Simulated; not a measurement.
# Relaxation around Nb on the Si site in SiO₂

Nb on the Si site in SiO₂, a crystal with space group P3₁21: charge state −1, in a supercell of 72 atoms whose total spin moment was set to 2 μB. The atoms were relaxed with r²SCAN.

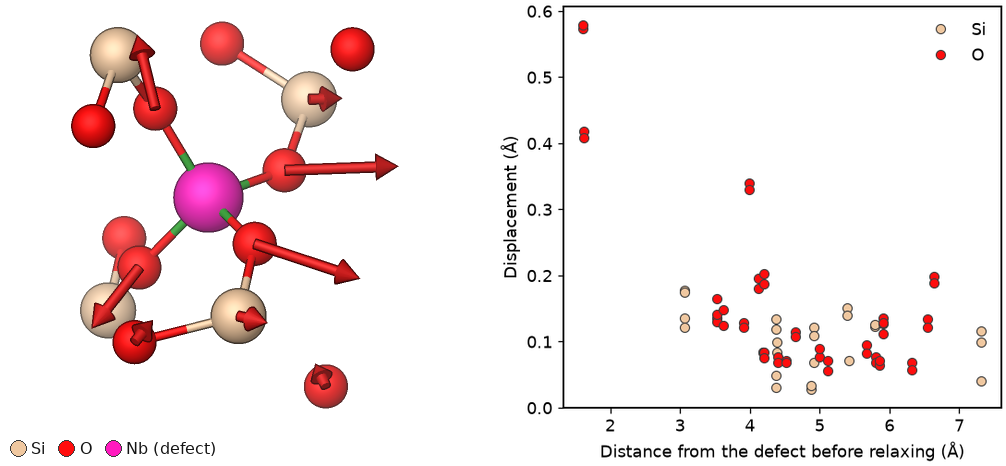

Left: the surroundings of the defect before relaxing, with arrows 3 times as long as the displacements. Right: how far each other atom moves.

The nearest neighbours of the Nb atom are four O. Their distance from it grows from 1.61 to 2.00 Å on average. The largest displacement of another atom is 0.58 Å; beyond 4.9 Å, half the shortest distance between a defect and its periodic image, no atom moves by more than 0.20 Å.

Run time: 4.7 min on 4 threads of Intel Xeon 6975P-C (Granite Rapids), shared host (relaxation of atoms, r2SCAN, spin-polarised, NbSi23O48, 72 atoms, charge -1, k-mesh 1×1×1, cutoff 500 eV).
